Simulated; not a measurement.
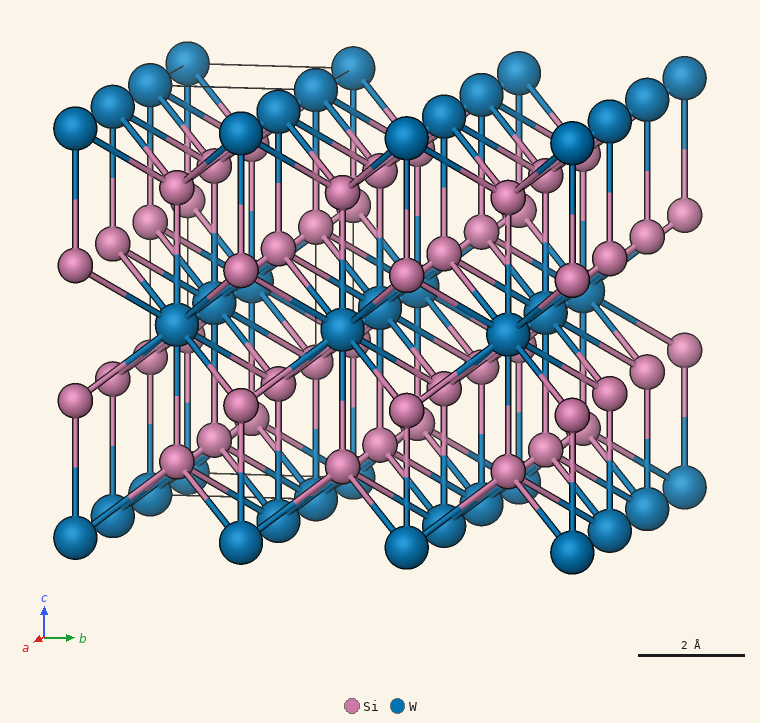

*The input geometry (ball-and-stick view of the cell 2 times as large as that of the calculation, set on its symmetry axes, repeated 3 × 3 × 1, seen slightly off an axis). An atom can appear more than once, as a periodic image.*

**Run report: WSi2, single-point calculation**

The run: single-point calculation of WSi2 (3 atoms in the cell). Method and program: DFT, r2SCAN, plane waves, PAW, Ueff = 8 eV on W d, no spin polarisation.

The structure derives from an entry of the Crystallography Open Database. Figures and captions count atoms from 1; the log counts them from 0 in places.

The program's output:
```
Warning: crystal.symmetry: narrowed to the stabiliser of the k-point mesh — unitary ops 16 → 2; excluded 14 operations that carry a point of the 8×8×17 mesh (shift [0, 0, 0]) off the mesh (the run samples exactly the mesh kpoints.mp_grid names, as under crystal.symmetry.detect: false, and its converged state has the mesh's symmetry, not the crystal's; ε∞, the Born charges and the force constants of a linear response (`dielectric:` by the response, `phonons.method: dfpt`) are averaged over those of the crystal's operations that the state keeps within a tolerance, where `mesh_tensors`, `unaveraged_element` or `gamma_mean_max_change_ev_ang2` stands beside them; a row that `dielectric.field_direction` solves alone is averaged likewise, with nothing beside; a Γ-centred mesh of equal divisions is mapped onto itself by every operation and keeps the whole group, as does a half-shifted one under kpoints.further_shifts: images)
Si: projections on atomic orbitals take those of the free atom [Ne] 3s2 3p2, of charge +0.00 (hamiltonian.pseudopotentials.projection_atoms); the dataset's partial waves leave at most 6.1e-8 of an orbital's norm unspanned inside its sphere
W: projections on atomic orbitals take those of the free atom [Kr 4d10 4f14] 5s2 5p6 5d4 6s2, of charge +0.00 (hamiltonian.pseudopotentials.projection_atoms); the dataset's partial waves leave at most 6.5e-5 of an orbital's norm unspanned inside its sphere
Engine: dft, x86_64-unknown-linux-gnu
Pseudopotentials: kind: paw
Pseudopotential: Si, paw, valence charge 4, recommended cutoff 500 eV (meta_gga), Si.paw
Pseudopotential: W, paw, valence charge 14, recommended cutoff 500 eV (meta_gga), W.paw
Functional definition: r2SCAN
  parameter k0 = 0.174
  parameter k1 = 0.065
  parameter a1 = 4.9479
  exchange = r2scan_x(k0 = k0, k1 = k1, a1 = a1)
  correlation = r2scan_c
Crystal: 3 atoms, lattice volume = 40.242 Å³
Basis set: ecut = 500 eV, 1023 PW (Γ), exchange–correlation on 144×144×96 points (64 copies of the dense FFT grid, shifted against one another)
Bands: 15, of which v1, the nominal top of the filled ones, is band 11 counted from 1 (10 counted from 0)
Symmetry: 2 space group operations
k-points: 546 of 1088
Non-local potential: Si, projectors of the file, l = 0: 2, l = 1: 2, l = 2: 2
Non-local potential: W, projectors of the file, l = 0: 3, l = 1: 2, l = 2: 2, l = 3: 1
PAW form: soft (Blöchl's): semilocal exchange-correlation on the pseudo side does not see the compensation charge
PAW frozen core: Si, regenerated for the run's functional (the file was generated under x = pbe(κ = 0.804, μ = 0.2195149727645171), c = pbe(β = 0.06672455060314922))
PAW frozen core: W, regenerated for the run's functional (the file was generated under x = pbe(κ = 0.804, μ = 0.2195149727645171), c = pbe(β = 0.06672455060314922))
PAW one-centre angular grid: Si, 302 points (default); XC on 160 Gauss nodes
PAW one-centre angular grid: W, 590 points (default); XC on 160 Gauss nodes
Initial density: superposition of atomic densities (chi_scale 0.1, normalization cell, long waves kept (reshape's long-wave potential 0.00 eV rms))
Initial wavefunctions: pseudopotential atomic-orbital guess
Functional: x = r2scan, c = r2scan; τ floored in thin density (d = 2e-4 eV/Å³)
SCF iter   1: F=—  HF=-11665.730723 eV  |F-HF|=—  |Δ(HF+E_count)|=         —  Δρ=5.69e-2  dr2=1.59e0  dr2_τ=5.18e-2  ethr=3.10e-3  ⟨swp⟩=5.1  Hψ=47437  notcnv=0
preconditioner: auto → Kerker (q_TF=auto, 2.467 Å⁻¹)  [metal: Δε(μ)=0.027 eV  Ē_g=8.812 eV  σ=0.100 eV  W_gap=0.15  n_scr=10 (ndim 8)  ℏωp=21.9 eV  f_vac=0.000  D(μ)=0.45/eV (n_scr^D=0)]
SCF iter   2: F=—  HF=-11665.900308 eV  |F-HF|=—  |Δ(HF+E_count)|=   1.70e-1  Δρ=5.07e-2  dr2=1.16e0  dr2_τ=1.41e-2  ethr=3.10e-3  ⟨swp⟩=2.0  Hψ=14002  notcnv=0  κ⁻¹=1.0e0(r=1)
SCF iter   3: F=—  HF=-11666.118155 eV  |F-HF|=—  |Δ(HF+E_count)|=   2.18e-1  Δρ=3.23e-2  dr2=3.02e-1  dr2_τ=8.70e-3  ethr=3.10e-3  ⟨swp⟩=2.2  Hψ=12800  notcnv=0  defer=1  κ⁻¹=2.5e-2(r=2)
SCF iter   4: F=—  HF=-11666.356190 eV  |F-HF|=—  |Δ(HF+E_count)|=   2.38e-1  Δρ=2.52e-2  dr2=1.88e-1  dr2_τ=3.53e-3  ethr=1.37e-3  ⟨swp⟩=2.0  Hψ=14184  notcnv=0  defer=3  κ⁻¹=2.9e-4(r=3)
SCF iter   5: F=—  HF=-11666.755987 eV  |F-HF|=—  |Δ(HF+E_count)|=   4.00e-1  Δρ=1.47e-2  dr2=6.13e-2  dr2_τ=1.21e-3  ethr=8.55e-4  ⟨swp⟩=2.5  Hψ=15548  notcnv=0  defer=3  κ⁻¹=5.6e-5(r=4)
SCF iter   6: F=—  HF=-11666.800854 eV  |F-HF|=—  |Δ(HF+E_count)|=   4.49e-2  Δρ=9.05e-3  dr2=2.35e-2  dr2_τ=3.74e-4  ethr=2.79e-4  ⟨swp⟩=1.7  Hψ=13229  notcnv=0  κ⁻¹=3.7e-5(r=5)
SCF iter   7: F=—  HF=-11666.807312 eV  |F-HF|=—  |Δ(HF+E_count)|=   6.46e-3  Δρ=7.48e-3  dr2=1.60e-2  dr2_τ=2.22e-4  ethr=1.07e-4  ⟨swp⟩=1.0  Hψ=8646  notcnv=0  κ⁻¹=3.5e-5(r=6)
SCF iter   8: F=—  HF=-11666.826076 eV  |F-HF|=—  |Δ(HF+E_count)|=   1.88e-2  Δρ=2.53e-3  dr2=1.24e-3  dr2_τ=8.02e-5  ethr=7.25e-5  ⟨swp⟩=2.0  Hψ=16271  notcnv=0  κ⁻¹=1.6e-6(r=7)
SCF iter   9: F=—  HF=-11666.826385 eV  |F-HF|=—  |Δ(HF+E_count)|=   3.09e-4  Δρ=2.34e-3  dr2=1.10e-3  dr2_τ=5.76e-5  ethr=5.65e-6  ⟨swp⟩=1.0  Hψ=10184  notcnv=0  κ⁻¹=2.8e-6(r=7)
SCF iter  10: F=—  HF=-11666.827736 eV  |F-HF|=—  |Δ(HF+E_count)|=   1.35e-3  Δρ=8.75e-4  dr2=1.53e-4  dr2_τ=6.74e-6  ethr=5.01e-6  ⟨swp⟩=2.0  Hψ=14000  notcnv=0  κ⁻¹=1.4e-6(r=7)
SCF iter  11: F=—  HF=-11666.828137 eV  |F-HF|=—  |Δ(HF+E_count)|=   4.01e-4  Δρ=7.89e-4  dr2=1.05e-4  dr2_τ=7.40e-6  ethr=6.95e-7  ⟨swp⟩=2.1  Hψ=14243  notcnv=0  κ⁻¹=1.1e-6(r=7)
SCF iter  12: F=—  HF=-11666.828156 eV  |F-HF|=—  |Δ(HF+E_count)|=   1.87e-5  Δρ=5.13e-4  dr2=4.90e-5  dr2_τ=5.08e-6  ethr=4.78e-7  ⟨swp⟩=2.1  Hψ=10701  notcnv=0  κ⁻¹=3.2e-6(r=7)
SCF iter  13: F=—  HF=-11666.828154 eV  |F-HF|=—  |Δ(HF+E_count)|=   2.33e-6  Δρ=9.35e-5  dr2=1.34e-6  dr2_τ=3.22e-7  ethr=2.23e-7  ⟨swp⟩=2.0  Hψ=13970  notcnv=0  κ⁻¹=2.8e-6(r=7)
SCF iter  14: F=—  HF=-11666.828154 eV  |F-HF|=—  |Δ(HF+E_count)|=   2.06e-7  Δρ=8.36e-5  dr2=1.10e-6  dr2_τ=2.02e-7  ethr=6.10e-9  ⟨swp⟩=1.2  Hψ=8398  notcnv=0  κ⁻¹=4.9e-7(r=7)
SCF iter  15: F=—  HF=-11666.828154 eV  |F-HF|=—  |Δ(HF+E_count)|=   4.73e-7  Δρ=2.33e-5  dr2=2.16e-7  dr2_τ=9.03e-9  ethr=5.00e-9  ⟨swp⟩=2.0  Hψ=14191  notcnv=0  κ⁻¹=6.8e-7(r=7)
SCF iter  16: F=—  HF=-11666.828154 eV  |F-HF|=—  |Δ(HF+E_count)|=   1.12e-7  Δρ=1.67e-5  dr2=6.45e-8  dr2_τ=6.55e-9  ethr=4.55e-10  ⟨swp⟩=5.2  Hψ=30935  notcnv=0  κ⁻¹=4.6e-6(r=7)
SCF iter  17: F=—  HF=-11666.828154 eV  |F-HF|=—  |Δ(HF+E_count)|=   3.62e-8  Δρ=1.64e-5  dr2=4.65e-8  dr2_τ=8.75e-9  ethr=2.93e-10  ⟨swp⟩=4.1  Hψ=25897  notcnv=0  κ⁻¹=8.9e-6(r=7)
SCF iter  18: F=-11666.828154 eV  HF=-11666.828154 eV  |F-HF|=1.10e-8  |Δ(HF+E_count)|=   6.62e-8  Δρ=1.09e-5  dr2=2.06e-8  dr2_τ=4.39e-9  ethr=2.12e-10  ⟨swp⟩=4.4  Hψ=26465  notcnv=0
SCF 1 converged in 18 iterations: F = -11666.828154 eV  dr2 = 2.06e-8
  greatest PAW one-centre occupation: 0.999 electrons in one spin orbital (limit 2), on the W atom at site 2 (counted from 0), in its partial waves of l = 0
```

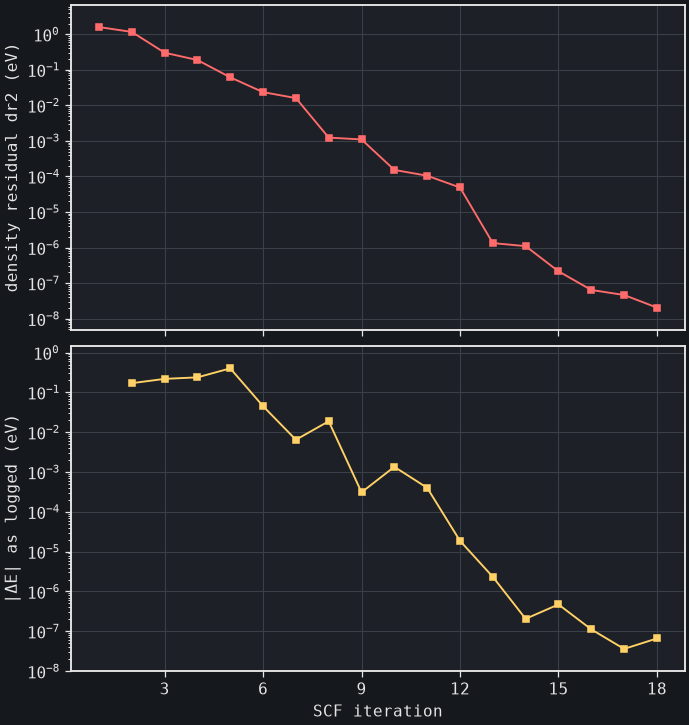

*Convergence of the self-consistent field: density residual dr2 and size of the energy change against the SCF iteration.*

The residual falls at every step.

```
SCF converged after 18 iterations
Stability not checked: this state was not tested for a lower state beside it, because the mixer in use, unlike msr1, does not test its closes by its own steps (another_mixer; see scf.mixing.algorithm and scf.lower_state_search)
Free energy (F): -11666.828154 eV
Harris-Foulkes:  -11666.828154 eV  (|F-HF|=1.10e-8)
Internal energy: -11666.827763 eV  (E = F + TS)
E sigma→0 (E₀):  -11666.827959 eV
Entropy (-TS):   -0.000391 eV (-0.130 meV/atom)
Fermi energy:    16.467093 eV
--- Per-component energies (eV) ---
  E_band       = -93.430530
  E_kinetic    = 544.601472
  E_local      = -949.388044  (includes V_loc(G=0)·N_el)
  E_nonlocal   = 49.526607
  E_hartree    = 377.292430
  E_xc         = -356.998764
  E_vxc        = -367.475003  (∫ρ·V_xc dr)
  E_hubbard    = 9.213472  (on-site DFT+U / exact-exchange correction)
  E_vhub       = -3.781680  (the Hubbard potential's part of the band-sum identity)
  E_paw        = -9633.017460  (= ΣΔE_a)
  E_vpaw       = -139.584313  (= ΣTr[D̂ρ^β])
  E_aug_tail   = -0.000048  (compensation charges beyond the density's cutoff)
  E_vtau       = 18.085883  (kinetic-family band-sum trace: ∫τ·v_τ [+ j·A + Jᵃ·Aᵃ] dr)
  E_ewald      = -1707.316613
  E_core_change = -0.740815  (= ΣΔE_core)
  E_smearing   = -0.000391  (= −TS)
  E_closure    = -0.000000  (closes the sum)
  Σ components = -11666.828154   (vs F -11666.828154, Δ=0.00e0)
--- Forces (eV/Å), atoms counted from 1 ---
  atom   1  Si    -0.00003414    -0.50711591     0.29513528
  atom   2  Si     0.00003414     0.50711591    -0.29513528
  atom   3  W      0.00000000     0.00000000     0.00000000
  max |Σ_I F_I| component: 0.00e0 eV/Å
--- Stress (GPa, compression-positive) ---
        1.645816      -0.003981      -0.006812
       -0.003981      -1.790000       2.006844
       -0.006812       2.006848       0.489725
  P = ⅓ Tr σ = 0.1152 GPa (1.152 kbar)
--- Band table (eV; the first three rows and the last of 546) ---
  k-point 0: bands = ["-58.3355", "-22.0562", "-22.0388", "-22.0386", "1.8754", "9.7541", "12.9547", "13.0981", "13.0993", "14.8097", "16.4648", "19.7820", "19.8576", "20.0045", "20.0047"]
  k-point 1: bands = ["-58.3349", "-22.0554", "-22.0469", "-22.0452", "2.0360", "9.6463", "12.3607", "12.8449", "13.9555", "14.7660", "15.9822", "19.2309", "19.9522", "20.0642", "20.2642"]
  k-point 2: bands = ["-58.3333", "-22.0701", "-22.0645", "-22.0524", "2.5030", "9.3180", "12.2375", "12.2422", "14.2809", "14.6960", "15.1679", "18.7013", "19.7795", "20.3108", "21.1275"]
  k-point 545: bands = ["-58.3238", "-22.2798", "-22.0374", "-22.0173", "5.8273", "6.4998", "10.4670", "11.7680", "13.1080", "14.2157", "15.2756", "19.5563", "20.7627", "21.0271", "21.4417"]
Occupation matrices written to [file]
```

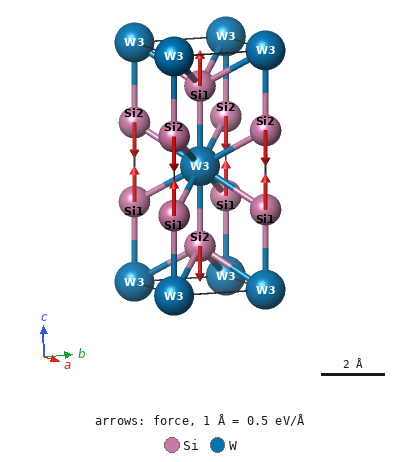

*Forces on the atoms as red arrows (ball-and-stick view of the cell 2 times as large as that of the calculation, set on its symmetry axes, seen slightly off an axis; atoms are numbered from 1 in the order of the input).*

The largest act on Si1, Si2 (0.59 eV/Å). The geometry is not a stationary point of this energy.

This output came from the following input.

Input:
```yaml
crystal:
  lattice:
    - [4.5414542563, 0.0, 0.0]
    - [0.0, 4.5148876182, 0.0]
    - [2.2707271281, 1.1420443046, 1.96263509]
  atoms:
    - { symbol: Si, position: [0.6651751049, 0.3303502098, 0.6696497902] }
    - { symbol: Si, position: [0.3348248951, 0.6696497902, 0.3303502098] }
    - { symbol: W, position: [0.0, 0.0, 0.0] }
basis:
  ecutwfc: 500
kpoints:
  mp_grid: { grid: [8, 8, 17] }
hamiltonian:
  xc: r2scan
  hubbard: { sites: [{ species: W, l: d, u_eff: 8.0 }], double_counting: fll }
scf:
  occupations: { method: gaussian, width: 0.1 }
  mixing: { algorithm: anderson, beta: 0.1 }
output:
  forces: true
  eigenvalues: true
  stress: true
```

Run as:
```bash
dft run input.yaml --threads 4 --pin off --max-ram 10240MiB --backend cpu --events-out ev --progress --plain --runs-dir out
```

Results in brief:

| quantity | value |
| --- | --- |
| outcome | converged |
| space group (tolerance 0.01 Å) | I4/mmm (139) |
| electrons treated | 22 |
| free energy | −11666.8282 eV |
| Fermi energy | 16.467 eV |
| gap on the k-point mesh | none (metallic) |
| pressure | 0.12 GPa |
| largest force (length of the vector) | 0.587 eV/Å |
| hardware | 4 threads of Intel Xeon @ 2.50GHz (Skylake/Cascade Lake), 32 GiB of memory available, shared host |
| wall time | 26 s (CPU time 96 s) |
| peak memory | 1.1 GiB |

Remarks:

Settings chosen away from the usual ones: scf.mixing.algorithm set to anderson; scf.mixing.beta set to 0.1; hamiltonian.hubbard set to {"sites": [{"species": "W", "l": "d", "u_eff": 8.0}], "double_counting": "fll"}. Warnings of the run: the k-point mesh lowers the symmetry that the run can use. Spin–orbit coupling is left out, which matters for W.
